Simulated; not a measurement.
**The vacancy V_B in BP (F-43m) at charge −3**

Aim: the structure, spin and electronic states of V_B in BP (F-43m) with charge −3. The model is a cell of 36 host atoms with 1 B taken out.

Calculated with an electronic-structure code; plane-wave PAW DFT, r2SCAN; relaxation and single points of a defect supercell at fixed charge in a uniform background.

## Step 1: Starting point

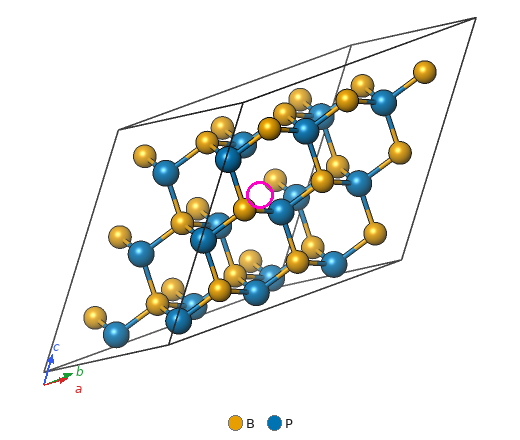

The cell as given, from a free direction (boron orange, phosphorus blue). A ring marks the centre wherever it is empty. Some periodic images of atoms are drawn too.

The cell holds 35 atoms: 17 B and 18 P. Cell: a = 6.415 Å, b = 9.623 Å, c = 9.623 Å, α = 60.0°, β = 60.0°, γ = 60.0°. It derives from BP (space group F-43m). Nearest the centre at fractional (0.500, 0.333, 0.667): P4 at 1.96 Å, P22 at 1.96 Å, P6 at 1.96 Å, P10 at 1.96 Å, B9 at 3.21 Å, B11 at 3.21 Å, B32 at 3.21 Å, B5 at 3.21 Å. The cell carries charge −3.

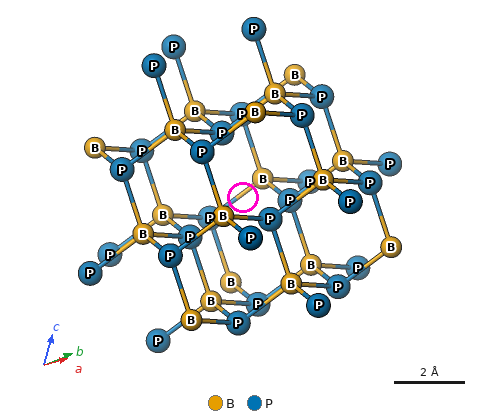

The atoms within 5 Å of the centre. A ring marks the centre wherever it is empty.

Structure file:

```xyz
35
Lattice="0.0000 4.5364 4.5364 6.8046 0.0000 6.8046 6.8046 6.8046 0.0000" Properties=species:S:1:pos:R:3 pbc="T T T"
B     0.0000    0.0000    0.0000
P     3.4023    3.4023    3.4023
B     2.2682    2.2682    0.0000
P     5.6705    5.6705    3.4023
B     4.5364    4.5364    0.0000
P     7.9386    7.9386    3.4023
B     2.2682    0.0000    2.2682
P     5.6705    3.4023    5.6705
B     4.5364    2.2682    2.2682
P     7.9386    5.6705    5.6705
B     6.8046    4.5364    2.2682
P    10.2068    7.9386    5.6705
B     4.5364    0.0000    4.5364
P     7.9386    3.4023    7.9386
B     6.8046    2.2682    4.5364
P    10.2068    5.6705    7.9386
B     9.0727    4.5364    4.5364
P    12.4750    7.9386    7.9386
B     0.0000    2.2682    2.2682
P     3.4023    5.6705    5.6705
B     2.2682    4.5364    2.2682
P     5.6705    7.9386    5.6705
B     4.5364    6.8046    2.2682
P     7.9386   10.2068    5.6705
B     2.2682    2.2682    4.5364
P     5.6705    5.6705    7.9386
B     4.5364    4.5364    4.5364
P     7.9386    7.9386    7.9386
P    10.2068   10.2068    7.9386
B     4.5364    2.2682    6.8046
P     7.9386    5.6705   10.2068
B     6.8046    4.5364    6.8046
P    10.2068    7.9386   10.2068
B     9.0727    6.8046    6.8046
P    12.4750   10.2068   10.2068
```

Screening for the image-charge correction: ε∞ = 9.31, ε0 = 9.42, computed on the host (DFPT, PBEsol, on the r2SCAN cell), and a cell off the functional's own equilibrium shifts the ionic part.

The cell's shortest repeat is 6.4 Å.

## Step 2: Geometry, r2SCAN

Each atom starts 0.05 Å or so off its site in a random direction: a symmetric start keeps its symmetry, and would miss off-centre moves and Jahn–Teller distortions. Forces are taken at one point at (¼, ¼, ¼). The cell holds 3 electrons more than the neutral one, with a uniform background that keeps it neutral on the whole.

Input file qm3.relax/input.yaml:

```yaml
crystal:
  lattice:
    - [0.0, 2.26818541, 2.26818541]
    - [2.26818541, 0.0, 2.26818541]
    - [2.26818541, 2.26818541, 0.0]
  atoms:
    - { symbol: B, position: [0.0, 0.0, 0.0] }
    - { symbol: P, position: [0.75, 0.75, 0.75] }
  supercell: [2, 3, 3]
  defects: [{ vacancy: 28 }]
total_charge: -3
basis:
  ecutwfc: 500
  xc_grid: 2
hamiltonian:
  xc: r2scan
  pseudopotentials: { kind: paw, paw: { folder: soft_1 } }
kpoints:
  mp_grid: { grid: [1, 1, 1], shift: [0.25, 0.25, 0.25] }
scf:
  occupations: { method: fixed }
  max_iter: 80
output:
  forces: true
  charged_corrections: { epsilon: 9.31, static_epsilon: 9.42 }
relax:
  f_tol: 0.02
  max_steps: 80
  random_displacement: { amplitude: 0.05, seed: 4725 }
checkpoint:
  write: "../qm3.relax.run"
  compress: false
  write_wavefunctions: true
  write_every: 100000
```

Command:

```bash
> dft run input.yaml --threads 4 --pin off --max-ram 7536MiB --backend cpu --events-out ev --progress --plain --runs-dir out
```

Numbers of over 12 decimals in the logs are rounded to 6 here.

Output:

```text
[... repeated set-up lines and file paths are left out, and long positions are rounded to six places ...]
Engine: dft, x86_64-unknown-linux-gnu
Pseudopotentials: kind: paw
Pseudopotential: B, paw, valence charge 3, recommended cutoff 500 eV (meta_gga), soft_1/B.paw
Pseudopotential: P, paw, valence charge 5, recommended cutoff 500 eV (meta_gga), soft_1/P.paw
Functional definition: r2SCAN
  parameter k0 = 0.174
  parameter k1 = 0.065
  parameter a1 = 4.9479
  exchange = r2scan_x(k0 = k0, k1 = k1, a1 = a1)
  correlation = r2scan_c
Crystal: 35 atoms, lattice volume = 420.086 Å³
Basis set: ecut = 500 eV, 10687 PW (Γ), exchange–correlation on 96×144×144 points (8 copies of the dense FFT grid, shifted against one another)
Bands: 107, of which v1, the nominal top of the filled ones, is band 72 counted from 1 (71 counted from 0)
Symmetry: 1 space group operations
k-points: 1
Non-local potential: B, projectors of the file, l = 0: 2, l = 1: 2, l = 2: 1
Non-local potential: P, projectors of the file, l = 0: 2, l = 1: 2, l = 2: 1
PAW form: soft (Blöchl's): semilocal exchange-correlation on the pseudo side does not see the compensation charge
PAW frozen core: B, regenerated for the run's functional (the file was generated under x = pbe(κ = 0.804, μ = 0.219515), c = pbe(β = 0.066725))
PAW frozen core: P, regenerated for the run's functional (the file was generated under x = pbe(κ = 0.804, μ = 0.219515), c = pbe(β = 0.066725))
PAW one-centre angular grid: B, 302 points (default); XC on 223 of its mesh's 2233 points in the sphere
PAW one-centre angular grid: P, 302 points (default); XC on 160 Gauss nodes
Initial density: superposition of atomic densities (chi_scale 0.1, normalization cell, long waves kept (reshape's long-wave potential 0.02 eV rms))
Initial wavefunctions: pseudopotential atomic-orbital guess
Functional: x = r2scan, c = r2scan; τ floored in thin density (d = 2e-4 eV/Å³)
SCF iter   1: F=—  HF=-16314.595400 eV  |F-HF|=—  |Δ(HF+E_count)|=         —  Δρ=8.31e-2  dr2=3.30e1  dr2_τ=3.89e0  ethr=3.10e-3  ⟨swp⟩=6.0  Hψ=394  notcnv=0  defer=33
preconditioner: auto → Resta (q_TF=auto, 2.282 Å⁻¹)  ε∞=4.6  [insulator: Δε(μ)=1.243 eV  Ē_g=11.439 eV  n_scr=82 (ndim 8)  ℏωp=21.7 eV  f_vac=0.000  ε∞_Penn≈4.6]
SCF iter   2: F=—  HF=-16308.832575 eV  |F-HF|=—  |Δ(HF+E_count)|=    5.76e0  Δρ=4.12e-2  dr2=7.01e0  dr2_τ=1.55e-1  ethr=3.10e-3  ⟨swp⟩=3.0  Hψ=195  notcnv=0  defer=32
SCF iter   3: F=—  HF=-16308.110724 eV  |F-HF|=—  |Δ(HF+E_count)|=   7.22e-1  Δρ=8.46e-3  dr2=3.13e-1  dr2_τ=1.11e-2  ethr=3.10e-3  ⟨swp⟩=2.0  Hψ=132  notcnv=0  defer=31
SCF iter   4: F=—  HF=-16308.133378 eV  |F-HF|=—  |Δ(HF+E_count)|=   2.27e-2  Δρ=1.47e-3  dr2=8.13e-3  dr2_τ=4.92e-4  ethr=2.18e-4  ⟨swp⟩=3.0  Hψ=170  notcnv=0  defer=33
SCF iter   5: F=—  HF=-16308.136460 eV  |F-HF|=—  |Δ(HF+E_count)|=   3.08e-3  Δρ=3.80e-4  dr2=8.44e-4  dr2_τ=3.82e-5  ethr=5.64e-6  ⟨swp⟩=3.0  Hψ=153  notcnv=0  defer=33
SCF iter   6: F=—  HF=-16308.136543 eV  |F-HF|=—  |Δ(HF+E_count)|=   8.33e-5  Δρ=6.39e-5  dr2=1.99e-5  dr2_τ=1.42e-6  ethr=5.86e-7  ⟨swp⟩=3.0  Hψ=180  notcnv=0  defer=33
SCF iter   7: F=-16308.136547 eV  HF=-16308.136547 eV  |F-HF|=7.00e-8  |Δ(HF+E_count)|=   3.74e-6  Δρ=1.31e-5  dr2=8.13e-7  dr2_τ=5.79e-8  ethr=6.94e-9  ⟨swp⟩=6.0  Hψ=358  notcnv=0
SCF 1 converged in 7 iterations: F = -16308.136547 eV  dr2 = 8.13e-7
  greatest PAW one-centre occupation: 0.783 electrons in one spin orbital (limit 2), on the P atom at site 9 (counted from 0), in its partial waves of l = 0
relax step   1: F+E_penalty+E_count = -16308.13654700 eV  Δ(F+E_penalty+E_count) = +0.000e0 eV  max|allowed force component| = 2.134e0 eV/Å  Δτ_max = 0.0000 Å  (7 SCF iters, dr2 threshold 1.00e-5 eV, accepted)
[... the SCF cycles and remarks between the steps are left out from here to the last step ...]
relax step   2: F+E_penalty+E_count = -16309.30156613 eV  Δ(F+E_penalty+E_count) = -1.165e0 eV  max|allowed force component| = 1.111e0 eV/Å  Δτ_max = 0.1949 Å  (5 SCF iters, dr2 threshold 1.00e-4 eV, accepted)
relax step   3: F+E_penalty+E_count = -16309.55744168 eV  Δ(F+E_penalty+E_count) = -2.559e-1 eV  max|allowed force component| = 3.587e-1 eV/Å  Δτ_max = 0.1024 Å  (5 SCF iters, dr2 threshold 7.72e-5 eV, accepted)
relax step   4: F+E_penalty+E_count = -16309.53181904 eV  Δ(F+E_penalty+E_count) = +2.562e-2 eV  max|allowed force component| = 4.520e-1 eV/Å  Δτ_max = 0.0381 Å  (4 SCF iters, dr2 threshold 1.34e-5 eV, rejected (line search))
SCF iter   1: F=—  HF=-16309.583010 eV  |F-HF|=—  |Δ(HF+E_count)|=         —  Δρ=1.60e-3  dr2=7.88e-3  dr2_τ=5.71e-3  ethr=5.42e-5  ⟨swp⟩=6.0  Hψ=233  notcnv=0  defer=33
SCF iter   2: F=—  HF=-16309.585518 eV  |F-HF|=—  |Δ(HF+E_count)|=   2.51e-3  Δρ=9.25e-4  dr2=2.33e-3  dr2_τ=2.31e-5  ethr=5.47e-6  ⟨swp⟩=2.0  Hψ=148  notcnv=0  defer=33
SCF iter   3: F=—  HF=-16309.585429 eV  |F-HF|=—  |Δ(HF+E_count)|=   8.83e-5  Δρ=7.80e-5  dr2=1.95e-5  dr2_τ=2.10e-6  ethr=1.61e-6  ⟨swp⟩=3.0  Hψ=148  notcnv=0  defer=33
SCF iter   4: F=—  HF=-16309.585445 eV  |F-HF|=—  |Δ(HF+E_count)|=   1.52e-5  Δρ=2.40e-5  dr2=1.87e-6  dr2_τ=5.73e-8  ethr=1.36e-8  ⟨swp⟩=3.0  Hψ=198  notcnv=0  defer=33
SCF iter   5: F=—  HF=-16309.585445 eV  |F-HF|=—  |Δ(HF+E_count)|=   7.50e-7  Δρ=4.45e-6  dr2=1.13e-7  dr2_τ=6.20e-9  ethr=1.30e-9  ⟨swp⟩=3.0  Hψ=148  notcnv=0  defer=33
SCF iter   6: F=-16309.585445 eV  HF=-16309.585445 eV  |F-HF|=1.84e-9  |Δ(HF+E_count)|=   4.67e-8  Δρ=1.04e-6  dr2=4.69e-9  dr2_τ=2.22e-10  ethr=6.94e-11  ⟨swp⟩=5.0  Hψ=327  notcnv=0
SCF 5 converged in 6 iterations: F = -16309.585445 eV  dr2 = 4.69e-9
relax step   5: F+E_penalty+E_count = -16309.58544532 eV  Δ(F+E_penalty+E_count) = -2.800e-2 eV  max|allowed force component| = 1.646e-2 eV/Å  Δτ_max = 0.0180 Å  (6 SCF iters, accepted)
NSCF: frozen V_eff on 1 k-points
the band table was solved once a step of the walk had ended and its energy, with any forces and stress, was formed, with the checks that follow a solve (689 applications of the Hamiltonian). They found nothing against the state; [...]
iter 1 solved again at ethr=3.26e-12 eV; its pass at ethr=3.10e-3 eV (dr2=4.70e-9 eV) is discarded
SCF iter   1: F=—  HF=-16309.585445 eV  |F-HF|=—  |Δ(HF+E_count)|=         —  Δρ=1.04e-6  dr2=4.70e-9  dr2_τ=2.23e-10  ethr=3.26e-12  ⟨swp⟩=1.0  Hψ=301  notcnv=0
SCF iter   2: F=-16309.585445 eV  HF=-16309.585445 eV  |F-HF|=1.06e-9  |Δ(HF+E_count)|=   1.73e-9  Δρ=6.47e-7  dr2=1.64e-9  dr2_τ=3.04e-11  ethr=3.26e-12  ⟨swp⟩=3.0  Hψ=214  notcnv=0
SCF 6 converged in 2 iterations: F = -16309.585445 eV  dr2 = 1.64e-9
NSCF: frozen V_eff on 1 k-points
the band table was solved once a step of the walk had ended and its energy, with any forces and stress, was formed, with the checks that follow a solve (442 applications of the Hamiltonian). They found nothing against the state; [...]
SCF converged after 2 iterations
Free energy (F): -16309.585445 eV
Harris-Foulkes:  -16309.585445 eV  (|F-HF|=1.06e-9)
Internal energy: -16309.585445 eV  (E = F + TS)
E sigma→0 (E₀):  -16309.585445 eV
Fermi energy:    9.972783 eV
--- Per-component energies (eV) ---
  E_band       = 333.694770
  E_kinetic    = 2169.419998
  E_local      = -1113.066957  (includes V_loc(G=0)·N_el)
  E_nonlocal   = 701.636346
  E_hartree    = 315.467968
  E_xc         = -1823.459524
  E_vxc        = -1960.761243  (∫ρ·V_xc dr)
  E_paw        = -11544.147893  (= ΣΔE_a)
  E_vpaw       = -183.848606  (= ΣTr[D̂ρ^β])
  E_aug_tail   = 0.000005  (compensation charges beyond the density's cutoff)
  E_vtau       = 89.379221  (kinetic-family band-sum trace: ∫τ·v_τ [+ j·A + Jᵃ·Aᵃ] dr)
  E_ewald      = -5013.486711
  E_core_change = -1.948678  (= ΣΔE_core)
  E_smearing   = -0.000000  (= −TS)
  E_closure    = 0.000000  (closes the sum)
  E_deformation_potential = -47.769316  (in the stress; not in F)
  Σ components = -16309.585445   (vs F -16309.585445, Δ=0.00e0)
--- Forces (eV/Å), atoms counted from 1 ---
  atom   1  B     -0.00284766     0.00290643    -0.00135957
  atom   2  P      0.00022527    -0.01637617    -0.00293923
  atom   3  B     -0.00290043     0.00389381    -0.00080466
  atom   4  P     -0.00330194     0.00635214    -0.00003405
  atom   5  B      0.00538332    -0.00165235     0.00392805
  atom   6  P      0.00880670     0.00080238     0.00921463
  atom   7  B      0.00274805    -0.00426285    -0.00315065
  atom   8  P      0.00001163    -0.00359272     0.00214709
  atom   9  B     -0.00166828     0.00122891    -0.00196178
  atom  10  P     -0.00313623     0.01032391     0.00136955
  atom  11  B      0.01361214    -0.00337386    -0.00184393
  atom  12  P      0.00222236    -0.00646026    -0.00118645
  atom  13  B      0.00009320     0.00193181    -0.00073822
  atom  14  P     -0.00433771    -0.00569810     0.00199060
  atom  15  B     -0.00139952     0.00361016    -0.00102166
  atom  16  P      0.00259493     0.00517565    -0.00764865
  atom  17  B      0.00121040    -0.00406749    -0.00409069
  atom  18  P     -0.00195064    -0.00324797    -0.00276874
  atom  19  B      0.00343004     0.00019526     0.00354030
  atom  20  P      0.00069644     0.00289280     0.00316186
  atom  21  B      0.00214120    -0.00043923    -0.00107524
  atom  22  P     -0.00311494     0.00535996     0.00349379
  atom  23  B      0.00352967    -0.00497023     0.00378052
  atom  24  P     -0.01108861    -0.00916737     0.00415112
  atom  25  B     -0.00026278     0.00191188     0.00226197
  atom  26  P      0.00159494     0.00275975     0.00148339
  atom  27  B      0.00221213     0.00938745    -0.00729506
  atom  28  P     -0.00458099    -0.00286513    -0.00632275
  atom  29  P     -0.00401320     0.01060507     0.00224266
  atom  30  B     -0.00288546    -0.00541457     0.00388879
  atom  31  P     -0.00278004     0.00140765    -0.00115186
  atom  32  B      0.00632243    -0.00211934     0.00064139
  atom  33  P      0.00051633     0.00494613    -0.00230633
  atom  34  B     -0.00250676     0.00615895    -0.00321499
  atom  35  P     -0.00495153    -0.00520531     0.00631352
  max |Σ_I F_I| component: 2.94e-3 eV/Å
--- Charged-cell corrections in eV (Makov–Payne, q = -3.000 e, ε = 9.420) ---
  F (periodic)     = -16309.585445  (uncorrected; the corrections below are reported, never added to it)
  E_corr1          = +2.575698  (monopole, q²α_M/2εL)
  F Makov-Payne    = -16307.009747  (F + E_corr1; no measured alignment; for a localised charge, not one spread in a band: unchecked)
  no potential alignment in this run, which stands beside a crystal: run the host's input off dft write-host-input, and read the two finished runs by dft place-levels (neither reads a slab, a wire or a sheet, whose cell leaves a vacuum)
--- Band table (eV) ---
  k-point 0: bands = ["-7.1554", "-5.5678", "-5.3820", "-5.3615", [... 99 left out ...] "14.9048", "14.9381", "15.0303", "15.0902"]
--- Relaxed structure (5 steps of the walk, 4 accepted, 0 SCFs on fresh bases) ---
  F+E_penalty+E_count = -16309.58544532 eV   max|allowed force component| = 1.646e-2 eV/Å
  atoms:
    - { symbol: B, position: [-0.003933, 0.002109, 0.000321] }
    - { symbol: P, position: [0.374156, 0.252609, 0.248813] }
    - { symbol: B, position: [-0.004675, 0.002563, 0.334994] }
    - { symbol: P, position: [0.380124, 0.255362, 0.587780] }
    - { symbol: B, position: [-0.002906, 0.004780, 0.664839] }
    - { symbol: P, position: [0.379479, 0.250151, 0.910340] }
    - { symbol: B, position: [0.000408, 0.331424, 0.002714] }
    - { symbol: P, position: [0.374988, 0.582112, 0.250785] }
    - { symbol: B, position: [-0.002788, 0.332280, 0.337333] }
    - { symbol: P, position: [0.379260, 0.577870, 0.582943] }
    - { symbol: B, position: [0.004697, 0.329682, 0.662214] }
    - { symbol: P, position: [0.376907, 0.581196, 0.913781] }
    - { symbol: B, position: [-0.002796, 0.667808, 0.000354] }
    - { symbol: P, position: [0.374402, 0.916100, 0.248836] }
    - { symbol: B, position: [-0.003938, 0.667816, 0.334595] }
    - { symbol: P, position: [0.374003, 0.916358, 0.585151] }
    - { symbol: B, position: [0.000262, 0.670345, 0.663901] }
    - { symbol: P, position: [0.375016, 0.918169, 0.914713] }
    - { symbol: B, position: [0.491894, 0.003482, 0.004171] }
    - { symbol: P, position: [0.870384, 0.252140, 0.249935] }
    - { symbol: B, position: [0.494039, 0.002702, 0.335241] }
    - { symbol: P, position: [0.850939, 0.254670, 0.587188] }
    - { symbol: B, position: [0.491173, 0.008806, 0.664924] }
    - { symbol: P, position: [0.875110, 0.251258, 0.912803] }
    - { symbol: B, position: [0.496129, 0.331606, 0.002365] }
    - { symbol: P, position: [0.872552, 0.582089, 0.250071] }
    - { symbol: B, position: [0.491233, 0.332423, 0.341236] }
    - { symbol: P, position: [0.875121, 0.580267, 0.583781] }
    - { symbol: P, position: [0.876519, 0.581839, 0.914260] }
    - { symbol: B, position: [0.496251, 0.668011, 0.000677] }
    - { symbol: P, position: [0.872666, 0.917225, 0.249720] }
    - { symbol: B, position: [0.491951, 0.671419, 0.336227] }
    - { symbol: P, position: [0.870266, 0.917553, 0.584564] }
    - { symbol: B, position: [0.496091, 0.669956, 0.664173] }
    - { symbol: P, position: [0.872505, 0.917500, 0.914725] }
```

It took 8.5 s on 4 threads of AMD EPYC 9B45 (Zen 5), shared host; peak memory 0.85 GiB.

The steps of the relaxation:

```tsv
step	energy less that of the first step (eV)	largest force component (eV/Å)
1	0.0000	2.1343
2	-1.1650	1.1114
3	-1.4209	0.3587
4	-1.3953	0.4520
5	-1.4489	0.0165
```

Relaxation step 4 was tried and not accepted.

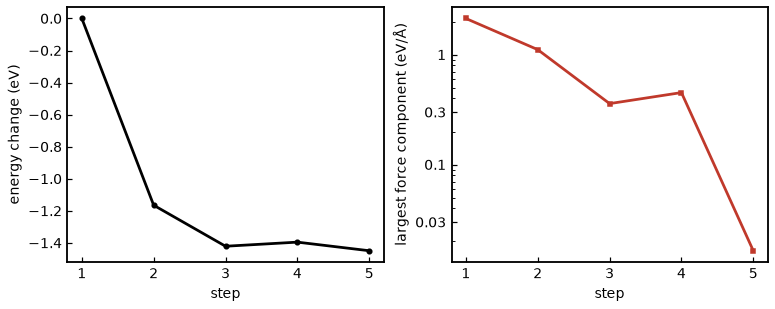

Energy and largest force along the relaxation.

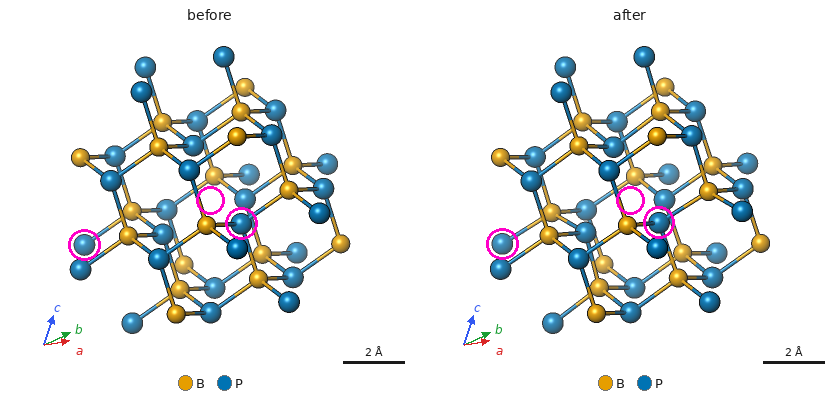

Before and after: the atoms that start within 5 Å of the centre. P22, which moves most, is ringed if it is among them. A ring with no atom in it marks the empty centre.

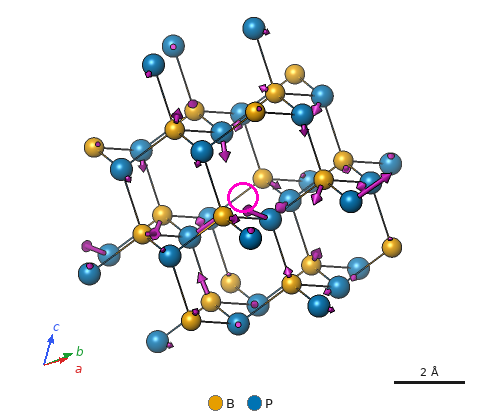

Displacements in the relaxation from the typed sites near the centre, exaggerated, the mean shift taken out; the longest in the cell stands for 0.11 Å. A ring marks the centre wherever it is empty.

The atoms that moved most (Å, from the sites as typed, ahead of the random displacement, the mean shift of all atoms taken out):

```tsv
atom	dx	dy	dz	length
P22	0.050	-0.072	-0.072	0.114
P4	0.059	0.064	0.065	0.108
B11	-0.063	0.002	0.002	0.063
B23	0.040	-0.041	0.025	0.063
B27	0.039	0.025	-0.041	0.062
P6	-0.050	-0.012	0.027	0.058
P10	-0.048	0.027	-0.013	0.057
B19	0.044	0.002	-0.008	0.045
```

Final coordinates:

```xyz
35
Lattice="0.0000 4.5364 4.5364 6.8046 0.0000 6.8046 6.8046 6.8046 0.0000" Properties=species:S:1:pos:R:3 pbc="T T T"
B     0.0165   -0.0157   -0.0035
P     3.4119    3.3904    3.4162
B     2.2969    2.2583   -0.0038
P     5.7372    5.7240    3.4620
B     4.5565    4.5108    0.0193
P     7.8966    7.9159    3.4236
B     2.2737    0.0203    2.2570
P     5.6675    3.4076    5.6621
B     4.5564    2.2828    2.2484
P     7.8988    5.6871    5.6526
B     6.7494    4.5274    2.2646
P    10.1727    7.9277    5.6646
B     4.5465   -0.0103    4.5315
P     7.9269    3.3916    7.9321
B     6.8210    2.2589    4.5263
P    10.2171    5.6783    7.9320
B     9.0790    4.5187    4.5626
P    12.4720    7.9254    7.9489
B     0.0521    2.2598    2.2551
P     3.4164    5.6491    5.6641
B     2.2996    4.5223    2.2595
P     5.7285    7.8557    5.5931
B     4.5844    6.7527    2.2881
P     7.9209   10.1810    5.6795
B     2.2725    2.2667    4.5071
P     5.6625    5.6598    7.9191
B     4.5839    4.5504    4.4904
P     7.9208    7.9422    7.9183
P    10.1803   10.1973    7.9354
B     4.5501    2.2558    6.7967
P     7.9405    5.6580   10.2000
B     6.8566    4.5195    6.8004
P    10.2212    7.9255   10.1914
B     9.0782    6.7699    6.8092
P    12.4675   10.1823   10.2012
```

The largest force component ends at 0.0165 eV/Å, within the tolerance of 0.02 eV/Å. The energy fell by 1.45 eV, counted from the randomly displaced start.

The atoms nearest to the centre after the run:

```tsv
atom	distance (Å)
P22	1.838
P4	1.860
P6	1.915
P10	1.921
B23	3.160
B27	3.165
B5	3.175
B9	3.180
B11	3.199
B25	3.210
B19	3.211
B34	3.215
B32	3.217
B7	3.220
B17	3.225
```

(Continued in part 2 of 2.)

[Logs are printed without paths, hosts, clocks, repeated set-up lines and the standing remarks that a program may print on its own settings, such as how far it seeks lower states.]

[Hosts, paths, dates, database ids (printed as entryN), source tags and the programs' standing remarks are cut or masked in the printed files.]

[A defect's name tells the site on which it was built; relaxed atoms can leave that site.]

[For some hosts the program warned that the k-mesh of the response run may be too coarse for force constants and the static dielectric constant; such warnings are not shown here.]
